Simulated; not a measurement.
Run report: Si$_{3}$NH$_{9}$O, geometry relaxation (part 1 of 2)

- system: Si$_{3}$NH$_{9}$O
- method: RKS PBE0-D4/def2-TZVP

Figures and captions count atoms from 1; the log counts them from 0 in places.

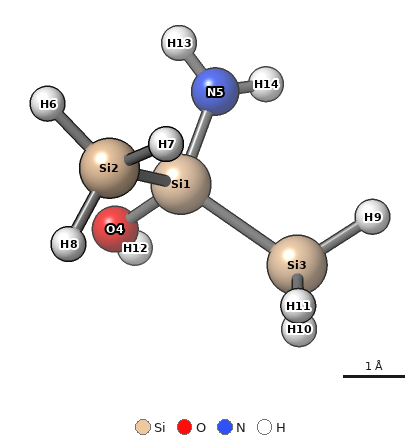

**Figure 1.** The structure as given in the input (ball-and-stick view, seen at a tilt; atoms are numbered from 1 in the order of the input). Bond lengths as drawn: H–N 1.01 Å, H–O 0.96 Å, H–Si 1.49 Å, N–Si 1.71 Å, O–Si 1.66 Å and Si–Si 2.34 to 2.36 Å.

Input:
```yaml
crystal:
  periodic: [false, false, false]
  atoms:
    - {symbol: Si, position_ang: [-0.193568, 0.502992, -0.876622]}
    - {symbol: Si, position_ang: [-1.301605, 1.761438, -2.508375]}
    - {symbol: Si, position_ang: [-1.172249, 0.691092, 1.260912]}
    - {symbol: O, position_ang: [-0.324029, -1.054711, -1.429500]}
    - {symbol: N, position_ang: [1.394842, 1.124869, -0.710822]}
    - {symbol: H, position_ang: [-0.487452, 1.837546, -3.755179]}
    - {symbol: H, position_ang: [-1.508776, 3.148797, -2.008799]}
    - {symbol: H, position_ang: [-2.628318, 1.179094, -2.844677]}
    - {symbol: H, position_ang: [-0.306431, 1.457768, 2.200856]}
    - {symbol: H, position_ang: [-1.401163, -0.659282, 1.854785]}
    - {symbol: H, position_ang: [-2.492943, 1.373986, 1.184469]}
    - {symbol: H, position_ang: [-0.032379, -1.755449, -0.840904]}
    - {symbol: H, position_ang: [1.996322, 1.286310, -1.502198]}
    - {symbol: H, position_ang: [1.909626, 1.076462, 0.152096]}
basis:
  gaussian: {orbitals: def2-TZVP}
hamiltonian: {xc: pbe0, dispersion: d4}
relax: {f_tol: 0.005, max_steps: 200}
```

Machine: 4 CPU threads and a GPU, shared host.

Command:
```bash
dft run in.yaml --threads 4 --pin off --events-out ev --progress --plain --max-ram 41984MiB --backend cuda --devices 0, --max-vram 37GiB
```

Log:
```
Functional definition: PBE0
  name "PBE0"
  cite "Adamo & Barone, J. Chem. Phys. 110, 6158 (1999) doi:10.1063/1.478522"
  cite "Perdew, Burke & Ernzerhof, Phys. Rev. Lett. 77, 3865 (1996) doi:10.1103/PhysRevLett.77.3865"
  parent pbe
  parameter a = 0.25
  parameter kappa = 0.804
  parameter beta = 0.06672455060314922
  exchange = (1 - a)*pbe_x(kappa = kappa, mu = beta*pi^2/3) + a*exact_x
  correlation = pbe_c(beta = beta)
1506 factors; their error is unknown
mean field evaluation 1: about -27297.0810 eV, gradient 7.5e1 eV
mean field evaluation 2: about -27282.7337 eV, gradient 1.1e2 eV
mean field evaluation 4: about -27306.6113 eV, gradient 4.6e0 eV
mean field evaluation 8: about -27306.6549 eV, gradient 3.9e-2 eV
mean field evaluation 16: about -27306.7609 eV, gradient 7.0e-5 eV
mean field -27306.76090275 eV, -1003.5049539887 hartree, gradient 7.0e-5 eV, S^2 0.000000; 0 other end points of the search recorded, 0 dependent functions left out
the calculation of the forces begins
reference -27306.76094366 eV, -1003.5049554921 hartree; 33, 33 occupied and 194, 194 virtual orbitals, 1506 factors
relax step   1: F+E_penalty+E_count = -27307.06954043 eV  Δ(F+E_penalty+E_count) = +0.000e0 eV  max|allowed force component| = 9.298e-2 eV/Å  Δτ_max = 0.0000 Å  (26 SCF iters, accepted)
these checks for a lower state are left out or cut short: starts, cluster_reference, orbital_swaps, neighbouring_geometries, increment
1506 factors; their error is unknown
mean field -27306.76112439 eV, -1003.5049621339 hartree, gradient 1.1e-5 eV, S^2 0.000000; 0 other end points of the search recorded, 0 dependent functions left out
[... from here on the field's lines of each further geometry are left out, up to the last ...]
relax step   2: F+E_penalty+E_count = -27307.06979505 eV  Δ(F+E_penalty+E_count) = -2.546e-4 eV  max|allowed force component| = 4.136e-2 eV/Å  Δτ_max = 0.0148 Å  (32 SCF iters, accepted)
relax step   3: F+E_penalty+E_count = -27307.06998101 eV  Δ(F+E_penalty+E_count) = -1.860e-4 eV  max|allowed force component| = 2.233e-2 eV/Å  Δτ_max = 0.0069 Å  (32 SCF iters, accepted)
relax step   4: F+E_penalty+E_count = -27307.07001655 eV  Δ(F+E_penalty+E_count) = -3.554e-5 eV  max|allowed force component| = 4.274e-2 eV/Å  Δτ_max = 0.0076 Å  (31 SCF iters, accepted)
relax step   5: F+E_penalty+E_count = -27307.07017880 eV  Δ(F+E_penalty+E_count) = -1.623e-4 eV  max|allowed force component| = 1.837e-2 eV/Å  Δτ_max = 0.0067 Å  (32 SCF iters, accepted)
relax step   6: F+E_penalty+E_count = -27307.07027737 eV  Δ(F+E_penalty+E_count) = -9.857e-5 eV  max|allowed force component| = 2.221e-2 eV/Å  Δτ_max = 0.0089 Å  (32 SCF iters, accepted)
relax step   7: F+E_penalty+E_count = -27307.07034434 eV  Δ(F+E_penalty+E_count) = -6.697e-5 eV  max|allowed force component| = 2.236e-2 eV/Å  Δτ_max = 0.0092 Å  (31 SCF iters, accepted)
relax step   8: F+E_penalty+E_count = -27307.06706022 eV  Δ(F+E_penalty+E_count) = +3.284e-3 eV  max|allowed force component| = 1.153e-1 eV/Å  Δτ_max = 0.0133 Å  (31 SCF iters, rejected (line search))
relax step   9: F+E_penalty+E_count = -27307.07041999 eV  Δ(F+E_penalty+E_count) = -7.565e-5 eV  max|allowed force component| = 7.541e-3 eV/Å  Δτ_max = 0.0066 Å  (31 SCF iters, accepted)
relax step  10: F+E_penalty+E_count = -27307.07046705 eV  Δ(F+E_penalty+E_count) = -4.706e-5 eV  max|allowed force component| = 2.002e-2 eV/Å  Δτ_max = 0.0155 Å  (31 SCF iters, accepted)
relax step  11: F+E_penalty+E_count = -27307.07049428 eV  Δ(F+E_penalty+E_count) = -2.723e-5 eV  max|allowed force component| = 2.340e-2 eV/Å  Δτ_max = 0.0196 Å  (31 SCF iters, accepted)
relax step  12: F+E_penalty+E_count = -27307.07057199 eV  Δ(F+E_penalty+E_count) = -7.771e-5 eV  max|allowed force component| = 1.717e-2 eV/Å  Δτ_max = 0.0067 Å  (23 SCF iters, accepted)
relax step  13: F+E_penalty+E_count = -27307.07087473 eV  Δ(F+E_penalty+E_count) = -3.027e-4 eV  max|allowed force component| = 2.944e-2 eV/Å  Δτ_max = 0.0559 Å  (30 SCF iters, accepted)
relax step  14: F+E_penalty+E_count = -27307.07095616 eV  Δ(F+E_penalty+E_count) = -8.143e-5 eV  max|allowed force component| = 8.256e-2 eV/Å  Δτ_max = 0.0691 Å  (29 SCF iters, accepted)
relax step  15: F+E_penalty+E_count = -27307.07133821 eV  Δ(F+E_penalty+E_count) = -3.820e-4 eV  max|allowed force component| = 5.412e-2 eV/Å  Δτ_max = 0.0058 Å  (24 SCF iters, accepted)
relax step  16: F+E_penalty+E_count = -27307.07196133 eV  Δ(F+E_penalty+E_count) = -6.231e-4 eV  max|allowed force component| = 1.900e-2 eV/Å  Δτ_max = 0.0341 Å  (31 SCF iters, accepted)
relax step  17: F+E_penalty+E_count = -27307.07318481 eV  Δ(F+E_penalty+E_count) = -1.223e-3 eV  max|allowed force component| = 1.011e-1 eV/Å  Δτ_max = 0.1550 Å  (29 SCF iters, accepted)
relax step  18: F+E_penalty+E_count = -27307.07420488 eV  Δ(F+E_penalty+E_count) = -1.020e-3 eV  max|allowed force component| = 9.886e-2 eV/Å  Δτ_max = 0.0656 Å  (30 SCF iters, accepted)
relax step  19: F+E_penalty+E_count = -27307.07576259 eV  Δ(F+E_penalty+E_count) = -1.558e-3 eV  max|allowed force component| = 1.034e-1 eV/Å  Δτ_max = 0.0709 Å  (30 SCF iters, accepted)
relax step  20: F+E_penalty+E_count = -27307.07759147 eV  Δ(F+E_penalty+E_count) = -1.829e-3 eV  max|allowed force component| = 1.212e-1 eV/Å  Δτ_max = 0.1162 Å  (29 SCF iters, accepted)
relax step  21: F+E_penalty+E_count = -27307.07920193 eV  Δ(F+E_penalty+E_count) = -1.610e-3 eV  max|allowed force component| = 1.320e-1 eV/Å  Δτ_max = 0.0708 Å  (30 SCF iters, accepted)
relax step  22: F+E_penalty+E_count = -27307.08074138 eV  Δ(F+E_penalty+E_count) = -1.539e-3 eV  max|allowed force component| = 1.271e-1 eV/Å  Δτ_max = 0.1070 Å  (30 SCF iters, accepted)
relax step  23: F+E_penalty+E_count = -27307.08228137 eV  Δ(F+E_penalty+E_count) = -1.540e-3 eV  max|allowed force component| = 8.880e-2 eV/Å  Δτ_max = 0.0425 Å  (31 SCF iters, accepted)
relax step  24: F+E_penalty+E_count = -27307.08420516 eV  Δ(F+E_penalty+E_count) = -1.924e-3 eV  max|allowed force component| = 3.406e-2 eV/Å  Δτ_max = 0.0745 Å  (30 SCF iters, accepted)
relax step  25: F+E_penalty+E_count = -27307.08566159 eV  Δ(F+E_penalty+E_count) = -1.456e-3 eV  max|allowed force component| = 5.609e-2 eV/Å  Δτ_max = 0.1228 Å  (29 SCF iters, accepted)
relax step  26: F+E_penalty+E_count = -27307.08622463 eV  Δ(F+E_penalty+E_count) = -5.630e-4 eV  max|allowed force component| = 6.717e-2 eV/Å  Δτ_max = 0.0543 Å  (30 SCF iters, accepted)
relax step  27: F+E_penalty+E_count = -27307.08688784 eV  Δ(F+E_penalty+E_count) = -6.632e-4 eV  max|allowed force component| = 5.824e-2 eV/Å  Δτ_max = 0.0369 Å  (31 SCF iters, accepted)
relax step  28: F+E_penalty+E_count = -27307.08756996 eV  Δ(F+E_penalty+E_count) = -6.821e-4 eV  max|allowed force component| = 2.008e-2 eV/Å  Δτ_max = 0.0718 Å  (30 SCF iters, accepted)
relax step  29: F+E_penalty+E_count = -27307.08786396 eV  Δ(F+E_penalty+E_count) = -2.940e-4 eV  max|allowed force component| = 2.540e-2 eV/Å  Δτ_max = 0.0607 Å  (30 SCF iters, accepted)
relax step  30: F+E_penalty+E_count = -27307.08796981 eV  Δ(F+E_penalty+E_count) = -1.058e-4 eV  max|allowed force component| = 4.347e-2 eV/Å  Δτ_max = 0.0366 Å  (30 SCF iters, accepted)
relax step  31: F+E_penalty+E_count = -27307.08807496 eV  Δ(F+E_penalty+E_count) = -1.051e-4 eV  max|allowed force component| = 2.447e-2 eV/Å  Δτ_max = 0.0041 Å  (24 SCF iters, accepted)
relax step  32: F+E_penalty+E_count = -27307.08813177 eV  Δ(F+E_penalty+E_count) = -5.681e-5 eV  max|allowed force component| = 5.054e-3 eV/Å  Δτ_max = 0.0079 Å  (24 SCF iters, accepted)
relax step  33: F+E_penalty+E_count = -27307.08816382 eV  Δ(F+E_penalty+E_count) = -3.206e-5 eV  max|allowed force component| = 6.204e-3 eV/Å  Δτ_max = 0.0147 Å  (32 SCF iters, accepted)
relax step  34: F+E_penalty+E_count = -27307.08818506 eV  Δ(F+E_penalty+E_count) = -2.123e-5 eV  max|allowed force component| = 8.132e-3 eV/Å  Δτ_max = 0.0192 Å  (31 SCF iters, accepted)
relax step  35: F+E_penalty+E_count = -27307.08818999 eV  Δ(F+E_penalty+E_count) = -4.930e-6 eV  max|allowed force component| = 5.483e-3 eV/Å  Δτ_max = 0.0088 Å  (24 SCF iters, accepted)
the calculation of the forces begins
reference -27306.77968948 eV, -1003.5056443882 hartree; 33, 33 occupied and 194, 194 virtual orbitals, 1506 factors
relax step  36: F+E_penalty+E_count = -27307.08819266 eV  Δ(F+E_penalty+E_count) = -2.674e-6 eV  max|allowed force component| = 3.781e-3 eV/Å  Δτ_max = 0.0022 Å  (22 SCF iters, accepted)
```

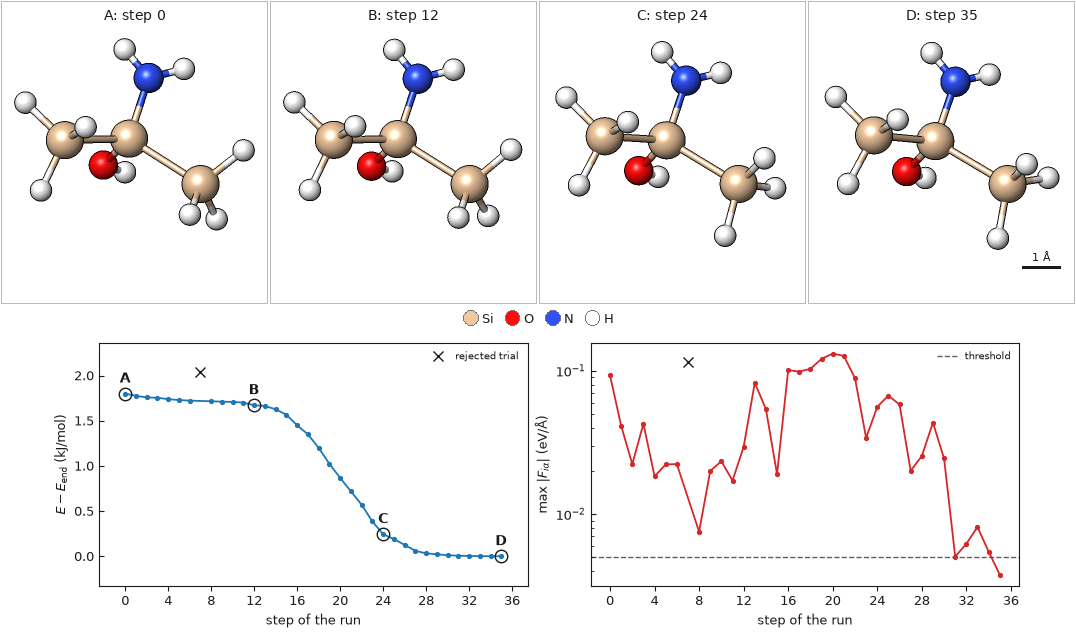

**Figure 2.** Frames of the relaxation (ball-and-stick view, seen at a tilt) above the curves, on which the letters mark them (the first geometry is step 0 here and step 1 in the log).

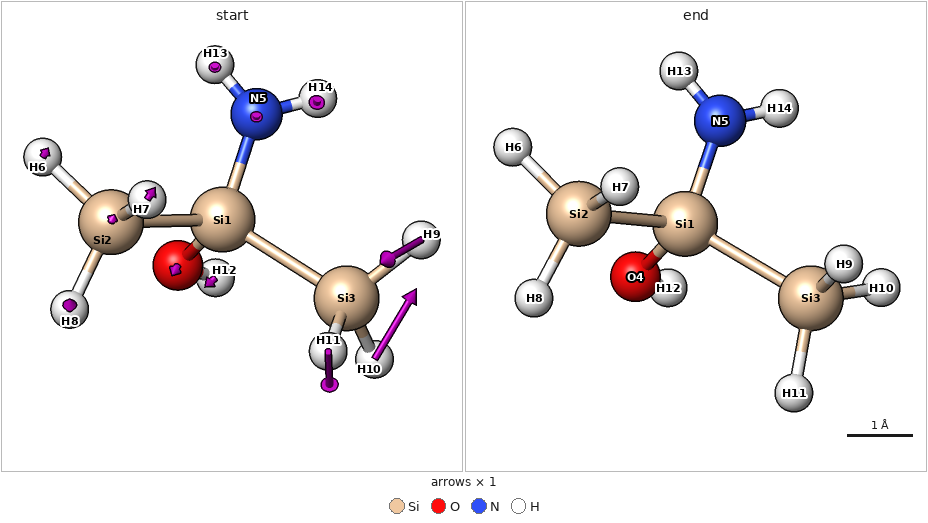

**Figure 3.** Before (left) and after (right) the relaxation, at one scale (ball-and-stick view, seen at a tilt). The pink arrows give the displacements, at true length. The atom that moves furthest after the best rigid fit is H10 (1.29 Å). By element the largest moves are H 1.29 Å, O 0.23 Å, N 0.21 Å, Si 0.17 Å. Distances before and after: Si1–Si3 2.358 → 2.350 Å. After 35 geometry steps the energy has fallen by 1.80 kJ/mol. The largest force component goes from 0.093 to 0.0038 eV/Å. The line search rejected the trial step at point 7 (counted from 0) and went back. (Atoms are counted from 1 in the order of the input.)

Time and hardware: the PBE0-D4/def2-TZVP relaxation behind this (14 atoms in its input) took 41 s of wall time on one NVIDIA H100 GPU, with 4 threads of AMD EPYC 7R13. The machine and GPU were shared, and the program was a development build.
